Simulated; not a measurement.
**CH₉B₂NSi: one molecule under many settings**

How do the results and run time of CH₉B₂NSi respond when the settings are drawn wide?

The runs use an electronic-structure code, Gaussian basis; the settings change from run to run.

## Step 1: The geometry

The structure was relaxed beforehand with PBE0-D4 in a triple-zeta def2 set.

SMILES `BN(B)[SiH2]C`, 14 atoms, charge 0, spin multiplicity 1.

Atoms are counted from 1 here; the program's logs count them from 0.

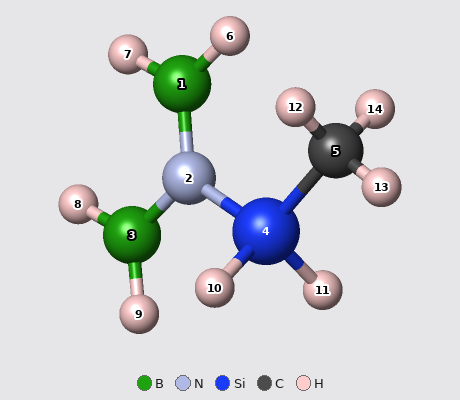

The structure; boron green, nitrogen light blue, silicon blue, carbon dark grey, hydrogen pink; atoms are numbered from 1 in the order of the file.

## Step 2: B97/aug-pcseg-2

Set apart from the defaults: atoms shaken by 0.03 Å.

in.yaml reads:

```yaml
crystal:
  periodic: [false, false, false]
  atoms:
    - {symbol: B, position_ang: [-1.047326, 0.064660, 1.440089]}
    - {symbol: N, position_ang: [-0.134244, -0.668221, 0.626436]}
    - {symbol: B, position_ang: [0.311518, -1.928017, 0.999401]}
    - {symbol: Si, position_ang: [0.564739, -0.058983, -0.849065]}
    - {symbol: C, position_ang: [0.016102, 1.685670, -1.274089]}
    - {symbol: H, position_ang: [-1.360361, 1.167135, 1.124773]}
    - {symbol: H, position_ang: [-1.479369, -0.423807, 2.417745]}
    - {symbol: H, position_ang: [-0.139130, -2.465679, 1.964409]}
    - {symbol: H, position_ang: [1.009129, -2.558731, 0.259004]}
    - {symbol: H, position_ang: [2.084130, -0.115068, -0.703479]}
    - {symbol: H, position_ang: [0.221124, -0.982909, -1.934710]}
    - {symbol: H, position_ang: [0.298782, 2.378755, -0.482537]}
    - {symbol: H, position_ang: [0.463476, 2.019075, -2.133985]}
    - {symbol: H, position_ang: [-0.999311, 1.742300, -1.366759]}
basis:
  gaussian: {orbitals: aug-pcseg-2}
hamiltonian: {xc: {name: B97}}
output: {forces: true}
```

Started as:

```sh
$ dft run in.yaml --threads 4 --pin off --events-out ev --progress --plain --max-ram 10444MiB
```

The log of the run, shortened:

```text
Functional definition: B97
  name "B97"
  cite "Becke, J. Chem. Phys. 107, 8554 (1997) doi:10.1063/1.475007"
[...]
      + integral(e_c_pw_opposite_spin*poly(b97_u_opposite, cos0, cos1, cos2))
1677 factors; their error is unknown
[...]
mean field -11905.27352155 eV, -437.5107322326 hartree, gradient 4.4e-5 eV, S^2 0.000000; 0 other end points of the search recorded, 0 dependent functions left out
[...]
reference -11905.27356896 eV, -437.5107339752 hartree; 23, 23 occupied and 418, 418 virtual orbitals, 1677 factors
Total energy: -11905.27356896 eV, -437.5107339752 hartree
Atom 0 at    -1.047326     0.064660     1.440089 Å, force     0.030546     0.232648    -0.157841 eV/Å
Atom 1 at    -0.134244    -0.668221     0.626436 Å, force    -0.503358     1.229001     0.270211 eV/Å
Atom 2 at     0.311518    -1.928017     0.999401 Å, force    -0.167400    -1.960683     0.247264 eV/Å
Atom 3 at     0.564739    -0.058983    -0.849065 Å, force     1.251823     0.650751    -0.750823 eV/Å
Atom 4 at     0.016102     1.685670    -1.274089 Å, force     1.583647    -1.032146     2.608751 eV/Å
Atom 5 at    -1.360361     1.167135     1.124773 Å, force    -0.091953     0.121376    -0.025442 eV/Å
Atom 6 at    -1.479369    -0.423807     2.417745 Å, force    -0.128250    -0.204590     0.352190 eV/Å
Atom 7 at    -0.139130    -2.465679     1.964409 Å, force     0.168646     0.080895     0.177084 eV/Å
Atom 8 at     1.009129    -2.558731     0.259004 Å, force     0.270786     0.099265     0.066241 eV/Å
Atom 9 at     2.084130    -0.115068    -0.703479 Å, force    -0.655319     0.084383    -0.028018 eV/Å
Atom 10 at     0.221124    -0.982909    -1.934710 Å, force    -0.153128    -0.211594    -0.248864 eV/Å
Atom 11 at     0.298782     2.378755    -0.482537 Å, force     0.084932     0.051826     0.179120 eV/Å
Atom 12 at     0.463476     2.019075    -2.133985 Å, force     1.172669     0.722741    -2.332214 eV/Å
Atom 13 at    -0.999311     1.742300    -1.366759 Å, force    -2.863642     0.136129    -0.357659 eV/Å
Dipole moment:    -0.018631     0.242046    -0.143146 e Å
```

Run time: 27 s. Hardware: 4 threads of Arm Neoverse V1, shared host; peak memory 2.2 GiB.

Largest force 3.222 eV/Å, dipole 1.35 D.

## Step 3: RPBE/STO-3G

Options: density fitting with cc-pVTZ-jkfit.

in.yaml reads:

```yaml
crystal:
  periodic: [false, false, false]
  atoms:
    - {symbol: B, position_ang: [-1.020117, 0.073209, 1.435795]}
    - {symbol: N, position_ang: [-0.108250, -0.657329, 0.622924]}
    - {symbol: B, position_ang: [0.284698, -1.977548, 0.994775]}
    - {symbol: Si, position_ang: [0.603096, -0.029069, -0.877744]}
    - {symbol: C, position_ang: [0.038393, 1.701353, -1.253664]}
    - {symbol: H, position_ang: [-1.353758, 1.180740, 1.125701]}
    - {symbol: H, position_ang: [-1.445946, -0.436299, 2.430018]}
    - {symbol: H, position_ang: [-0.150203, -2.471498, 1.991889]}
    - {symbol: H, position_ang: [1.053187, -2.576043, 0.292781]}
    - {symbol: H, position_ang: [2.080929, -0.071215, -0.726409]}
    - {symbol: H, position_ang: [0.219766, -0.951252, -1.978506]}
    - {symbol: H, position_ang: [0.319266, 2.398109, -0.461346]}
    - {symbol: H, position_ang: [0.510141, 2.034405, -2.182351]}
    - {symbol: H, position_ang: [-1.044204, 1.753237, -1.385062]}
basis:
  gaussian: {orbitals: STO-3G, fitting: {mean_field: cc-pVTZ-jkfit}}
hamiltonian: {xc: {name: RPBE}}
```

Launched as before.

The log of the run:

```text
Functional definition: RPBE
  name "RPBE"
  cite "Hammer, Hansen & Nørskov, Phys. Rev. B 59, 7413 (1999) doi:10.1103/PhysRevB.59.7413"
  cite "Perdew, Burke & Ernzerhof, Phys. Rev. Lett. 77, 3865 (1996) doi:10.1103/PhysRevLett.77.3865"
  parameter kappa = 0.804
  parameter beta = 0.06672455060314922
  exchange = rpbe_x(kappa = kappa, mu = beta*pi^2/3)
  correlation = pbe_c(beta = beta)
707 factors; integrals over basis functions are off by at most 8.5e-4 eV
mean field evaluation 1: about -11764.0139 eV, gradient 2.3e1 eV
mean field evaluation 2: about -11763.8700 eV, gradient 2.4e1 eV
mean field evaluation 4: about -11765.6541 eV, gradient 8.8e-1 eV
mean field evaluation 8: about -11765.6577 eV, gradient 6.5e-3 eV
mean field -11765.65774449 eV, -432.3799470609 hartree, gradient 5.9e-5 eV, S^2 0.000000; 0 other end points of the search recorded, 0 dependent functions left out
reference -11765.65776929 eV, -432.3799479723 hartree; 23, 23 occupied and 15, 15 virtual orbitals, 707 factors
Total energy: -11765.65776929 eV, -432.3799479723 hartree
```

Run time: 0.45 s. Hardware: 4 threads of Arm Neoverse V1, shared host.

## Step 4: LC-wPBE/6-31G

This run has charge +1, multiplicity 2.

in.yaml: that of step 3 with these lines changed.

```diff
@@ -18,3 +18,6 @@
 basis:
-  gaussian: {orbitals: STO-3G, fitting: {mean_field: cc-pVTZ-jkfit}}
-hamiltonian: {xc: {name: RPBE}}
+  gaussian: {orbitals: 6-31G}
+total_charge: 1
+magnetization: {spin_polarized: true, initial_magnetization: 1}
+hamiltonian: {xc: {name: LC-wPBE}}
+output: {forces: true}
```

Same command.

The log of the run, shortened:

```text
Functional definition: LC-wPBE
  name "LC-wPBE"
  cite "Vydrov & Scuseria, J. Chem. Phys. 125, 234109 (2006) doi:10.1063/1.2409292"
  cite "Heyd & Scuseria, J. Chem. Phys. 120, 7274 (2004) doi:10.1063/1.1668634"
  cite "Ernzerhof & Perdew, J. Chem. Phys. 109, 3313 (1998) doi:10.1063/1.476928"
  cite "Perdew, Burke & Ernzerhof, Phys. Rev. Lett. 77, 3865 (1996) doi:10.1103/PhysRevLett.77.3865"
  parent pbe
[...]
939 factors; integrals over basis functions are off by at most 2.2e-4 eV
421 factors; integrals over basis functions are off by at most 1.2e-5 eV
[...]
mean field -11886.67865283 eV, -436.8273834112 hartree, gradient 9.9e-6 eV, S^2 0.760398; 6 other end points of the search recorded, 0 dependent functions left out
[...]
reference -11886.67865283 eV, -436.8273834114 hartree; 23, 22 occupied and 44, 45 virtual orbitals, 939 factors
[...]
Atom 4 at     0.038393     1.701353    -1.253664 Å, force    -0.056401    -0.023753     0.082843 eV/Å
Atom 5 at    -1.353758     1.180740     1.125701 Å, force     0.140684    -0.299217    -0.001788 eV/Å
Atom 6 at    -1.445946    -0.436299     2.430018 Å, force     0.159669     0.063638    -0.264949 eV/Å
Atom 7 at    -0.150203    -2.471498     1.991889 Å, force     0.085120     0.189827    -0.241814 eV/Å
Atom 8 at     1.053187    -2.576043     0.292781 Å, force    -0.176862     0.186693     0.109154 eV/Å
Atom 9 at     2.080929    -0.071215    -0.726409 Å, force     0.519489    -0.511208     0.231928 eV/Å
Atom 10 at     0.219766    -0.951252    -1.978506 Å, force    -0.016340    -0.769120    -0.120696 eV/Å
Atom 11 at     0.319266     2.398109    -0.461346 Å, force     0.007678     0.090643    -0.044768 eV/Å
Atom 12 at     0.510141     2.034405    -2.182351 Å, force    -0.030925     0.052007     0.009225 eV/Å
Atom 13 at    -1.044204     1.753237    -1.385062 Å, force    -0.017217     0.083498    -0.062177 eV/Å
Dipole moment:     0.100442    -0.164177    -0.040022 e Å
```

Wall time 4.3 s (4 threads of Arm Neoverse V1, shared host).

Largest force 3.980 eV/Å, ⟨S²⟩ 0.760.

## Step 5: r2SCAN50/STO-3G

Options: density fitting with def2-universal-jkfit, D3(BJ) dispersion.

in.yaml: that of step 4 with these lines changed.

```diff
@@ -18,6 +18,3 @@
 basis:
-  gaussian: {orbitals: 6-31G}
-total_charge: 1
-magnetization: {spin_polarized: true, initial_magnetization: 1}
-hamiltonian: {xc: {name: LC-wPBE}}
-output: {forces: true}
+  gaussian: {orbitals: STO-3G, fitting: {mean_field: def2-universal-jkfit}}
+hamiltonian: {xc: {name: r2SCAN50}, dispersion: d3bj}
```

Launched as before.

The log of the run, shortened:

```text
Warning: the engine holds no damping parameters fitted to this dispersion correction and functional, so the run takes those fitted to r2scan50 beside the three-body term, which d3bj leaves out (hamiltonian.dispersion, under Limitations)
Functional definition: r2SCAN50
  name "r2SCAN50"
  cite "Bursch, Neugebauer, Ehlert & Grimme, J. Chem. Phys. 156, 134105 (2022) doi:10.1063/5.0086040"
  cite "Furness, Kaplan, Ning, Perdew & Sun, J. Phys. Chem. Lett. 11, 8208 (2020) doi:10.1021/acs.jpclett.0c02405"
  cite "Furness, Kaplan, Ning, Perdew & Sun, J. Phys. Chem. Lett. 11, 9248 (2020) doi:10.1021/acs.jpclett.0c03077"
  parent r2scan
[...]
592 factors; integrals over basis functions are off by at most 7.5e-3 eV
[...]
mean field -11763.25910165 eV, -432.2917985622 hartree, gradient 5.9e-5 eV, S^2 0.000000; 0 other end points of the search recorded, 0 dependent functions left out
reference -11763.25910587 eV, -432.2917987173 hartree; 23, 23 occupied and 15, 15 virtual orbitals, 592 factors
Total energy: -11763.37346201 eV, -432.2960012279 hartree
```

Run time: 1.1 s. Hardware: 4 threads of Arm Neoverse V1, shared host.

## Step 6: BLYP/def2-TZVP

in.yaml: that of step 5 with these lines changed.

```diff
@@ -18,3 +18,4 @@
 basis:
-  gaussian: {orbitals: STO-3G, fitting: {mean_field: def2-universal-jkfit}}
-hamiltonian: {xc: {name: r2SCAN50}, dispersion: d3bj}
+  gaussian: {orbitals: def2-TZVP}
+hamiltonian: {xc: {name: BLYP}}
+output: {forces: true}
```

The command is unchanged.

The log of the run, shortened:

```text
Functional definition: BLYP
  name "BLYP"
  cite "Becke, Phys. Rev. A 38, 3098 (1988) doi:10.1103/PhysRevA.38.3098"
  cite "Lee, Yang & Parr, Phys. Rev. B 37, 785 (1988) doi:10.1103/PhysRevB.37.785"
[...]
1321 factors; their error is unknown
[...]
mean field -11905.14407772 eV, -437.5059752597 hartree, gradient 6.9e-5 eV, S^2 0.000000; 0 other end points of the search recorded, 0 dependent functions left out
[...]
reference -11905.14450473 eV, -437.5059909520 hartree; 23, 23 occupied and 192, 192 virtual orbitals, 1321 factors
Total energy: -11905.14450473 eV, -437.5059909520 hartree
Atom 0 at    -1.020117     0.073209     1.435795 Å, force    -0.298384     0.234284     0.269711 eV/Å
Atom 1 at    -0.108250    -0.657329     0.622924 Å, force    -0.035098    -0.054374     0.090936 eV/Å
Atom 2 at     0.284698    -1.977548     0.994775 Å, force     0.124443    -0.427560     0.124451 eV/Å
[...]
Atom 4 at     0.038393     1.701353    -1.253664 Å, force    -0.012345     0.105652    -0.057079 eV/Å
Atom 5 at    -1.353758     1.180740     1.125701 Å, force    -0.022024     0.000010     0.032265 eV/Å
Atom 6 at    -1.445946    -0.436299     2.430018 Å, force    -0.023743     0.019703     0.021020 eV/Å
Atom 7 at    -0.150203    -2.471498     1.991889 Å, force     0.009096    -0.030692     0.008301 eV/Å
Atom 8 at     1.053187    -2.576043     0.292781 Å, force     0.005891    -0.036301     0.016703 eV/Å
Atom 9 at     2.080929    -0.071215    -0.726409 Å, force     0.064076     0.000293    -0.001964 eV/Å
Atom 10 at     0.219766    -0.951252    -1.978506 Å, force    -0.010849    -0.035627    -0.052221 eV/Å
Atom 11 at     0.319266     2.398109    -0.461346 Å, force     0.035545     0.140815     0.109830 eV/Å
Atom 12 at     0.510141     2.034405    -2.182351 Å, force     0.069012     0.082991    -0.160054 eV/Å
Atom 13 at    -1.044204     1.753237    -1.385062 Å, force    -0.174160     0.041632    -0.032639 eV/Å
Dipole moment:     0.029192     0.226521    -0.202394 e Å
```

It took 2.6 s on 4 threads of Arm Neoverse V1, shared host; peak memory 0.26 GiB.

Largest force 0.465 eV/Å, dipole 1.47 D.

(Continued in part 2 of 2.)
